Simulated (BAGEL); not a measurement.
# C2H3FO (acetyl fluoride) at PBE0/aug-cc-pVDZ (density fitting with cc-pvqz-jkfit)

Aim: the energy change on altering one bond length of C2H3FO (acetyl fluoride) at PBE0/aug-cc-pVDZ (density fitting with cc-pvqz-jkfit), from 2 runs. 

Program for the calculation: BAGEL 1.2.2.

**The experiment to reproduce.**

From NIST CCCBDB, for the gas: dipole moment 2.96 D.

The runs below are set against these values where they give the same quantity.

## (1) The structure to begin with

C2H3FO has 7 atoms, charge 0, and is taken as a singlet. SMILES: `CC(=O)F`. The coordinates come from a PBE0-D4/def2-TZVP relaxation.

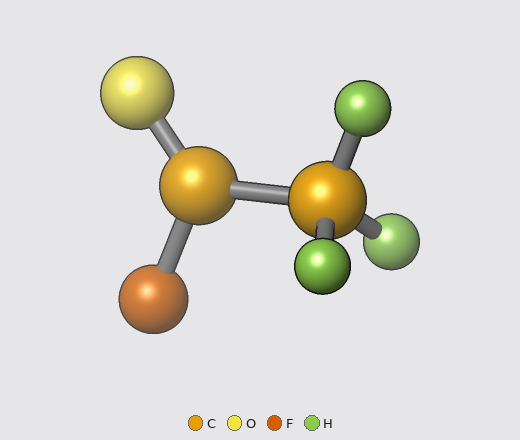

The structure, seen from a chosen angle (carbon amber, oxygen yellow, fluorine orange, hydrogen green).

## (2) The energy at PBE0/aug-cc-pVDZ (density fitting with cc-pvqz-jkfit)

File calc.json:

```json
{ "bagel" : [

{
  "title" : "molecule",
  "basis" : "aug-cc-pvdz.json",
  "df_basis" : "cc-pvqz-jkfit",
  "angstrom" : "true",
  "geometry" : [
    { "atom" : "C", "xyz" : [    0.485310,    0.015050,    0.443640 ] },
    { "atom" : "C", "xyz" : [   -0.694890,   -0.034350,   -0.460580 ] },
    { "atom" : "O", "xyz" : [   -1.835410,   -0.165690,   -0.191770 ] },
    { "atom" : "F", "xyz" : [   -0.310690,    0.097630,   -1.749400 ] },
    { "atom" : "H", "xyz" : [    0.165320,   -0.091900,    1.476660 ] },
    { "atom" : "H", "xyz" : [    1.180650,   -0.783140,    0.176830 ] },
    { "atom" : "H", "xyz" : [    1.009710,    0.962410,    0.304610 ] }
  ]
},
{
  "title" : "ks",
  "xc_func" : "pbe0"
},
{
  "title" : "print",
  "file" : "orbitals.molden",
  "orbitals" : "true"
}

]}
```

The basis set aug-cc-pVDZ is read from a file made from the Basis Set Exchange's data (not shown).

Started as:

```bash
BAGEL_NUM_THREADS=1 BAGEL calc.json > calc.out
```

Output:

```text
* using 1 threads per process

  ===============================================================
  ===============================================================

  *** Geometry ***

  { "atom" : "C", "xyz" : [      0.917103,      0.028440,      0.838358 ] },
  { "atom" : "C", "xyz" : [     -1.313152,     -0.064912,     -0.870370 ] },
  { "atom" : "O", "xyz" : [     -3.468422,     -0.313109,     -0.362393 ] },
  { "atom" : "F", "xyz" : [     -0.587119,      0.184494,     -3.305887 ] },
  { "atom" : "H", "xyz" : [      0.312410,     -0.173666,      2.790483 ] },
  { "atom" : "H", "xyz" : [      2.231105,     -1.479920,      0.334160 ] },
  { "atom" : "H", "xyz" : [      1.908075,      1.818691,      0.575629 ] },

  Number of auxiliary basis functions:      577

  Since a DF basis is specified, we compute 2- and 3-index integrals:
    o Being stored without compression. Storage requirement is 0.065 GB

  Number of basis functions:      119
  Number of electrons      :       32

    * METHOD: MOLECULE                             0.31

  *** Kohn-Sham DFT ***

    * Removing 12547 points whose weight is below 1.00e-10
    * Grid points: 91795

  === Nuclear Repulsion ===
   119.2333009203

       - DIIS with orbital gradients will be used.

  === KS iteration (pbe0 / aug-cc-pvdz.json) ===
      0       -215.94803372          0.09817572           0.35
      1       -167.88930013          0.14823060           0.51
      2       -216.33157676          0.12049732           0.35
      3       -249.64264294          0.08196640           0.34
      4       -252.40407328          0.02515134           0.37
      5       -252.07715541          0.03622093           0.36
      6       -252.33056719          0.03133670           0.37
      7       -252.79119595          0.01104634           0.35
      8       -252.85209390          0.00371799           0.36
      9       -252.86370217          0.00114632           0.38
     10       -252.86456399          0.00019184           0.35
     11       -252.86458352          0.00008653           0.36
     12       -252.86458808          0.00003821           0.35
     13       -252.86458895          0.00000375           0.37
     14       -252.86458896          0.00000141           0.36
     15       -252.86458896          0.00000123           0.35
     16       -252.86458896          0.00000019           0.35
     17       -252.86458896          0.00000005           0.35
     18       -252.86458896          0.00000002           0.34
     19       -252.86458896          0.00000000           0.40
    * SCF iteration converged.

    * Permanent dipole moment:
           (   -1.044656,    -0.062898,    -0.538067) a.u.

    * METHOD: KS                                   7.82

    * METHOD: PRINT                                0.01

  ===============================================================
```

Wall time 8.7 s (1 thread of Intel Xeon 6975P-C (Granite Rapids), shared host); peak memory 0.52 GiB.

## (3) The distorted shape at the same level

File input.json:

```json
{ "bagel" : [

{
  "title" : "molecule",
  "basis" : "aug-cc-pvdz.json",
  "df_basis" : "cc-pvqz-jkfit",
  "angstrom" : true,
  "geometry" : [
    { "atom" : "C", "xyz" : [    0.276708,    0.254507,    0.523683 ] },
    { "atom" : "C", "xyz" : [   -0.903492,    0.205107,   -0.380537 ] },
    { "atom" : "O", "xyz" : [   -2.044012,    0.073767,   -0.111727 ] },
    { "atom" : "F", "xyz" : [   -0.519292,    0.337087,   -1.669357 ] },
    { "atom" : "H", "xyz" : [   -0.043282,    0.147557,    1.556703 ] },
    { "atom" : "H", "xyz" : [    1.180650,   -0.783140,    0.176830 ] },
    { "atom" : "H", "xyz" : [    0.801108,    1.201867,    0.384653 ] }
  ]
},
{
  "title" : "ks",
  "xc_func" : "pbe0"
},
{
  "title" : "print",
  "file" : "orbitals.molden",
  "orbitals" : true
}

]}
```

The basis set aug-cc-pVDZ is read from a file made from the Basis Set Exchange's data (not shown).

Started as:

```bash
BAGEL_NUM_THREADS=1 BAGEL input.json > input.out
```

Output:

```text
* using 1 threads per process

  ===============================================================
  ===============================================================

  *** Geometry ***

  { "atom" : "C", "xyz" : [      0.522902,      0.480949,      0.989617 ] },
  { "atom" : "C", "xyz" : [     -1.707352,      0.387596,     -0.719111 ] },
  { "atom" : "O", "xyz" : [     -3.862623,      0.139399,     -0.211133 ] },
  { "atom" : "F", "xyz" : [     -0.981320,      0.637002,     -3.154628 ] },
  { "atom" : "H", "xyz" : [     -0.081791,      0.278842,      2.941742 ] },
  { "atom" : "H", "xyz" : [      2.231105,     -1.479920,      0.334160 ] },
  { "atom" : "H", "xyz" : [      1.513875,      2.271199,      0.726889 ] },

  Number of auxiliary basis functions:      577

  Since a DF basis is specified, we compute 2- and 3-index integrals:
    o Being stored without compression. Storage requirement is 0.065 GB

  Number of basis functions:      119
  Number of electrons      :       32

    * METHOD: MOLECULE                             0.27

  *** Kohn-Sham DFT ***

    * Removing 12130 points whose weight is below 1.00e-10
    * Grid points: 92212

  === Nuclear Repulsion ===
   118.1137407725

       - DIIS with orbital gradients will be used.

  === KS iteration (pbe0 / aug-cc-pvdz.json) ===
      0       -216.30860648          0.09674809           0.38
      1       -169.65011268          0.14341583           0.40
      2       -216.88199648          0.11995498           0.34
      3       -247.38443648          0.10325049           0.33
      4       -251.06309256          0.05318543           0.39
      5       -250.12335408          0.06981360           0.36
      6       -250.62525050          0.06392467           0.36
      7       -237.08184243          0.14865827           0.36
      8       -252.77436361          0.00998659           0.39
      9       -252.77884418          0.00950965           0.37
     10       -252.82577726          0.00189116           0.35
     11       -252.82757760          0.00057121           0.36
     12       -252.82774123          0.00032159           0.37
     13       -252.82782266          0.00008379           0.36
     14       -252.82782762          0.00001365           0.36
     15       -252.82782775          0.00000338           0.35
     16       -252.82782775          0.00000090           0.35
     17       -252.82782775          0.00000037           0.38
     18       -252.82782775          0.00000018           0.36
     19       -252.82782775          0.00000018           0.38
     20       -252.82782775          0.00000004           0.38
     21       -252.82782775          0.00000001           0.39
    * SCF iteration converged.

    * Permanent dipole moment:
           (   -1.017035,    -0.084844,    -0.542447) a.u.

    * METHOD: KS                                   8.58

    * METHOD: PRINT                                0.01

  ===============================================================
```

It took 9.3 s on 1 thread of Intel Xeon 6975P-C (Granite Rapids), shared host; peak memory 0.52 GiB.

## (4) What came out

Level: PBE0/aug-cc-pVDZ (density fitting with cc-pvqz-jkfit).

| quantity | value |
| --- | --- |
| first shape: total energy | -252.86459 Eh |
| first shape: dipole moment | 2.99 D |
| first shape: HOMO energy | -9.02 eV |
| first shape: LUMO energy | -0.49 eV |
| first shape: HOMO–LUMO gap | 8.54 eV |
| distorted shape: total energy | -252.82783 Eh |
| distorted shape: dipole moment | 2.94 D |
| distorted shape: HOMO energy | -9.04 eV |
| distorted shape: LUMO energy | -1.10 eV |
| distorted shape: HOMO–LUMO gap | 7.94 eV |
| energy change with the C1–H6 bond stretched from 1.092 to 1.419 Å | 1.000 eV |

What this shows: With the C1–H6 bond stretched from 1.092 to 1.419 Å the energy rises by 1.00 eV (23 kcal/mol). The first shape isn't relaxed at this level, so the change isn't measured from a minimum. The measured dipole moment is 2.96 D (NIST CCCBDB); the computed value is 0.03 D (1.0 %) too high.
